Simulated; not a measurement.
# How the atoms sit in Na₂MgCl₄

Na₂MgCl₄ (space group Pbam, No. 55), a = 6.880 Å, b = 11.789 Å and c = 3.792 Å. The picture shows the structure after relaxing cell and atoms with PBEsol.

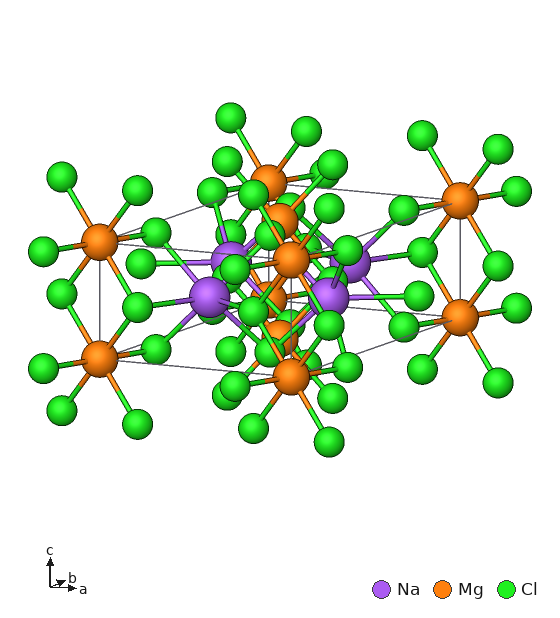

The frame is the conventional cell. Atoms beyond the cell are drawn where they complete the neighbours of those inside.

## Exercises

1. By how many Cl atoms is Na surrounded, and in which shape?
2. By how many Cl atoms is Mg surrounded, and in which shape?

## Answers

1. Six Cl, at the corners of a trigonal prism, four at 2.78 Å and two at 2.90–2.92 Å.
2. Six Cl, at the corners of an octahedron, 2.46–2.55 Å away.

The run says nothing on whether this crystal structure is the stable one.

Cost of the run (cell relaxation, PBEsol, Na2MgCl4, 14 atoms, k-mesh 4×3×7, cutoff 420 eV): 44 s of wall time on 2 threads of Arm Neoverse V2, shared host.
